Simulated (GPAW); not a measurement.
# Se K ELNES/XANES of NiSe (Sederholmite, P6_3/mmc) from DFT, part 3 of 3

What does one-electron theory with a core hole give for the Se K edge of NiSe (Sederholmite, P6_3/mmc)?

GPAW 26.7.0; X-ray absorption from dipole matrix elements to empty bands, plane-wave PAW LDA.

So far. Step 3 (Spectrum without a core hole, Se atom 1): Main maxima below 30 eV (height): 0.8 eV (1.69), 10.8 eV (1.54), 17.2 eV (0.80) and 26.0 eV (0.84). A K edge sees empty p states; the first features are Se p mixed into the empty d states of the Ni neighbours, and the broad ones above probably into the cations' higher empty bands. Step 5 (Spectrum with XCH, Se atom 1): Main maxima below 30 eV (height): 0.6 eV (1.06) and 8.4 eV (1.51). 

### 7. Spectrum with XCH, Se atom 1

A test of how far the result depends on this setting.

Changed against the first core-hole run: cutoff (eV) to 600.

Contents of xas.py:

```python
import numpy as np
from ase import Atoms
from ase.parallel import parprint, paropen
from gpaw import GPAW, PW, FermiDirac, Mixer, MixerDif, setup_paths
from gpaw.test import gen
setup_paths.insert(0, '.')
gen('Se', name='fch1s', xcname='LDA', corehole=(1, 0, 1), write_xml=True)
from gpaw.mpi import world
world.barrier()

atoms = Atoms('Se6Ni6',
    cell=[[-5.49195, 3.17077881, 0],
     [-5.49195, -3.17077881, 0],
     [3.6613, 0, 5.3562]],
    scaled_positions=[[0.25, 0.91666667, 0.75],
     [0.58333333, 0.25, 0.75],
     [0.91666667, 0.58333333, 0.75],
     [0.41666667, 0.75, 0.25],
     [0.75, 0.08333333, 0.25],
     [0.08333333, 0.41666667, 0.25],
     [0.16666667, 0.16666667, 0.5],
     [0.5, 0.5, 0.5],
     [0.83333333, 0.83333333, 0.5],
     [0, 0, 0],
     [0.33333333, 0.33333333, 0],
     [0.66666667, 0.66666667, 0]],
    magmoms=[0.0, 0.0, 0.0, 0.0, 0.0, 0.0, 2.0, 2.0, 2.0, 2.0, 2.0, 2.0],
    pbc=True)
atoms.calc = calc = GPAW(legacy_gpaw=True, mode=PW(600, force_complex_dtype=True), xc='LDA', setups={0: 'fch1s'},
    kpts={'size': (3, 3, 3), 'gamma': True}, occupations=FermiDirac(0.1),
    charge=-1, mixer=MixerDif(0.05, 8, 50), maxiter=150,
    convergence={'density': 0.0001, 'eigenstates': 1e-6}, txt='scf.txt')
energy = atoms.get_potential_energy() + calc.get_reference_energy()
ef = calc.get_fermi_level()
out = dict(energy=energy, fermi=ef, forces=atoms.get_forces().tolist(), magmoms=atoms.get_magnetic_moments().tolist())
parprint(f'all-electron energy {energy:.4f} eV, Fermi level {ef:.4f} eV')
ev = np.array([[calc.get_eigenvalues(k, s) for k in range(len(calc.get_ibz_k_points()))] for s in range(calc.get_number_of_spins())])
out['homo'], out['lumo'], out['counts'] = ev[ev < ef].max(), ev[ev > ef].min(), sorted(set((ev < ef).sum((0, 2)).tolist()))
out['filled'] = (ev[:, 0] < ef).sum(1).tolist()

from ase.units import Ha
from gpaw.xas import dipole_matrix_elements
nb = int(calc.get_number_of_electrons() / 2) + 144
top, nb = nb, nb + 8 + nb // 12
nscf = calc.fixed_density(kpts={'size': (4, 4, 4), 'gamma': True}, nbands=nb,
    convergence={'bands': top, 'eigenstates': 5e-3}, maxiter=60, txt='nscf.txt')
cell = atoms.cell.array
ops = [cell.T @ U.T @ np.linalg.inv(cell.T) for U in nscf.wfs.kd.symmetry.op_scc]
E = np.arange(-6, 34, 0.1)
fwhm = np.interp(E, [4, 25], [2.33, 3.5])
Y, X, zero, highest = 0, 0, 1e9, 1e9
for spin in range(nscf.get_number_of_spins()):
    wfs = nscf.wfs
    mine = wfs.bd.get_slice()  # this rank's bands
    A = dipole_matrix_elements(wfs.setups[0])
    eps = np.zeros((wfs.kd.nibzkpts, nb))
    d = np.zeros((3, A.shape[1], wfs.kd.nibzkpts, nb), complex)
    for kpt in wfs.kpt_u:
        if kpt.s == spin and 0 in kpt.P_ani:
            eps[kpt.k, mine] = kpt.eps_n * Ha
            d[:, :, kpt.k, mine] = (kpt.weight * wfs.nspins / 2) ** 0.5 * np.inner(A, kpt.P_ani[0])
    world.sum(eps)
    world.sum(d)
    T = np.einsum('amkn,bmkn->abkn', d, d.conj()).real
    T = sum(np.einsum('ai,ijkn,bj->abkn', R, T, R) for R in ops) / len(ops)
    empty = eps > ef
    zero, highest = min(zero, eps[empty].min()), min(highest, eps[:, top - 1].min())
    lines = [(eps, T, empty)] if spin == 0 else lines + [(eps, T, empty)]
for eps, T, empty in lines:
    f = np.einsum('aakn->akn', T).reshape(3, -1)
    x = eps.ravel() - zero
    w = np.interp(x, E, fwhm) / 2.35482
    g = np.exp(-0.5 * ((E[:, None] - x) / w) ** 2) / (w * (2 * np.pi) ** 0.5)
    Y = Y + (f * empty.ravel()) @ g.T
    X = X + (f * ~empty.ravel()) @ g.T
out.update(E=E.round(2).tolist(), xas=Y.tolist(), xes=X.tolist(), zero=zero, valid=highest - zero, nk=len(eps), nb=nb)
for i in range(0, len(E), 10):
    parprint(f'{E[i]:7.2f}', *(f'{v:10.3e}' for v in Y[:, i]))
import json
with paropen('out.json', 'w') as f:
    json.dump(out, f)
```

Launch:

```sh
$ OMP_NUM_THREADS=1 mpirun -n 4 gpaw python xas.py
```

Numbers of over 12 decimals in the logs are rounded to 6 here.

Output:

```text
Input parameters:
  charge: -1
  convergence: {density: 0.0001,
                eigenstates: 1e-06}
  kpts: {gamma: True,
         size: (3, 3, 3)}
  maxiter: 150
  mixer: {backend: pulay,
          beta: 0.05,
          method: difference,
          nmaxold: 8,
          weight: 50}
  mode: {ecut: 600.0,
         force_complex_dtype: True,
         name: pw}
  occupations: {fixmagmom: False,
[...]
4s:      -1.105925    -1.106630
4p:      -0.649487    -0.650084
*d:                   -0.134651
*f:                   -0.017877
-------------------------------
all-electron energy -631348.8835 eV, Fermi level 8.3298 eV
  -6.00  1.910e-16  1.911e-16  4.454e-16
  -5.00  6.091e-14  6.092e-14  1.408e-13
  -4.00  7.347e-12  7.348e-12  1.650e-11
  -3.00  3.421e-10  3.422e-10  7.234e-10
[...]
32.00  1.948e-07  1.948e-07  1.555e-07
  33.00  2.001e-07  2.001e-07  1.564e-07
[key lines of the parts left out:]
Converged after 15 iterations.
Dipole moment: (-0.629484, -0.457453, 0.090994) |e|*Ang
Free energy:   -123.567130
Fermi level: 8.32977
```

The job ended after 5.2 min (4 MPI ranks of AMD EPYC 9R14 (Zen 4), shared host; peak memory 1.2 GiB).

```
E (eV)  first run  this run
  -2.0       0.04      0.04
  -1.0       0.31      0.31
   0.0       0.87      0.87
   1.0       1.02      1.02
   2.0       0.58      0.58
   3.0       0.51      0.51
   4.0       0.85      0.85
   5.0       1.03      1.03
   6.0       1.12      1.12
   7.0       1.33      1.33
   8.0       1.50      1.50
   9.0       1.50      1.50
  10.0       1.46      1.46
  11.0       1.36      1.36
  12.0       1.16      1.16
  13.0       0.98      0.98
  14.0       0.86      0.86
  15.0       0.80      0.80
  16.0       0.79      0.79
  17.0       0.77      0.77
  18.0       0.74      0.74
  19.0       0.74      0.74
  20.0       0.76      0.76
  21.0       0.77      0.77
  22.0       0.76      0.76
  23.0       0.75      0.75
  24.0       0.75      0.75
  25.0       0.79      0.79
  26.0       0.85      0.85
  27.0       0.88      0.88
  28.0       0.89      0.89
  29.0       0.89      0.89
  30.0       0.91      0.91
  31.0       0.95      0.95
  32.0       0.99      0.99
```

The scaled spectrum changes by 0 % r.m.s. The highest intensity below 24 eV stays at 8.4 eV.

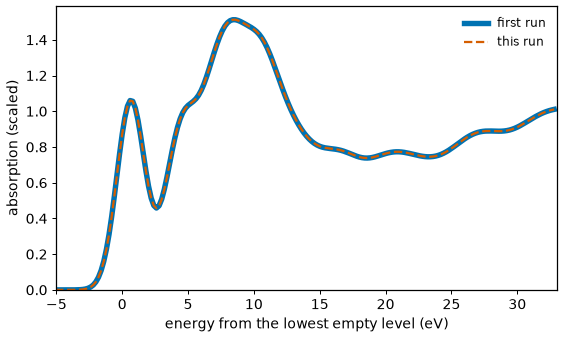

The effect of the change (cutoff (eV) to 600).

The photon energy of the zero moves by -0.00 eV.

### 8. What the core hole does

Both curves are counted from their own zero, so only the shift of weight within the empty states shows.

```
E (eV)  no hole   XCH
  -2.0     0.08  0.04
  -1.0     0.51  0.31
   0.0     1.38  0.87
   1.0     1.65  1.02
   2.0     0.94  0.58
   3.0     0.43  0.51
   4.0     0.59  0.85
   5.0     0.86  1.03
   6.0     0.97  1.12
   7.0     1.09  1.33
   8.0     1.15  1.50
   9.0     1.21  1.50
  10.0     1.44  1.46
  11.0     1.53  1.36
  12.0     1.28  1.16
  13.0     0.99  0.98
  14.0     0.84  0.86
  15.0     0.77  0.80
  16.0     0.78  0.79
  17.0     0.80  0.77
  18.0     0.80  0.74
  19.0     0.78  0.74
  20.0     0.73  0.76
  21.0     0.63  0.77
  22.0     0.55  0.76
  23.0     0.58  0.75
  24.0     0.70  0.75
  25.0     0.80  0.79
  26.0     0.84  0.85
  27.0     0.80  0.88
  28.0     0.73  0.89
  29.0     0.65  0.89
  30.0     0.64  0.91
  31.0     0.73  0.95
  32.0     0.87  0.99
```

With each curve scaled to its own mean, the area from −2 to 6 eV with the hole is 5.7 against 6.9, and the centre of weight from −1 to 20 eV moves by +0.4 eV (first and strongest maxima below 20 eV: 0.8 eV (1.69), 10.8 eV (1.54) and 17.2 eV (0.80) without the hole, 0.6 eV (1.06) and 8.4 eV (1.51) with it): the near-edge weight falls against the higher-lying part.

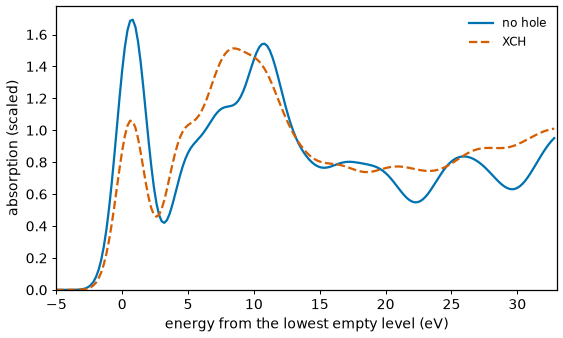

The Se K edge with and without the core hole, each from its own zero; the highest intensity below 24 eV lies at 8.4 eV with the hole.

### 9. Results

```
absorber and edge             : Se K, atom 1 of the ground-state input (counted from 1)
surroundings                  : 6 Ni at 2.50 Å (distorted trigonal prismatic, site symmetry -6m2)
highest intensity below 24 eV : 8.4 eV above the zero, height 1.51
```

The Se K edge of atom 1, with 6 Ni at 2.50 Å (distorted trigonal prismatic, site symmetry -6m2), has its highest intensity of the first 24 eV at 8.4 eV above the zero, 1.5 times the mean level of the first 20 eV (Gaussian full width 2.33 eV up to 4 eV, rising linearly to 3.5 eV at 25 eV). With each curve scaled to its own mean, the area from −2 to 6 eV with the hole is 5.7 against 6.9, and the centre of weight from −1 to 20 eV moves by +0.4 eV (first and strongest maxima below 20 eV: 0.8 eV (1.69), 10.8 eV (1.54) and 17.2 eV (0.80) without the hole, 0.6 eV (1.06) and 8.4 eV (1.51) with it): the near-edge weight falls against the higher-lying part. Changing the cutoff (eV) to 600 alters the shape by 0 % r.m.s., so this setting is converged. At the Se K edge of atom 1 polarisation matters most near 5.2 eV, where the curves differ by 0.6 on this scale. 1 further run of this session is left out of this account as redundant. The hole lies in one spin channel, while the script sums the empty states of both and takes the lower zero; where the two channels are split, this blurs and shifts the curve. The script folds with a Gaussian, whereas the core hole's own line is a Lorentzian, so the onset is too steep and the first peak too high. The unit cell's mesh shows no gap over 0.35 eV. That is right for a metallic compound; for a small-gap or correlated insulator it would be the fault of the functional or of the assumed magnetic order, and the hole would be screened too well. The starting moments shrank to 0.00 μB or less, so this is hardly a magnetic state. The holes are only 6.3 Å apart, so the shape is probably not converged with cell size; no larger cell was run here. The structure is a published determination, not relaxed.

[Banner, clock and machine lines of the logs are left out without a mark of their own.]

[Logs are printed without paths, hosts, clocks, repeated set-up lines and the standing remarks that a program may print on its own settings, such as how far it seeks lower states.]

[Hosts, paths, dates, database ids (printed as entryN), source tags and the programs' standing remarks are cut or masked in the printed files.]

[Lists of maxima count a maximum above −3 eV only where it reaches 4 % of the highest in the window and stands out from its surroundings by 2 % of it (1.5 % where it reaches 55 %); shoulders and weaker maxima are passed over, and of the rest the first, up to two pre-edge ones and the few strongest are named.]
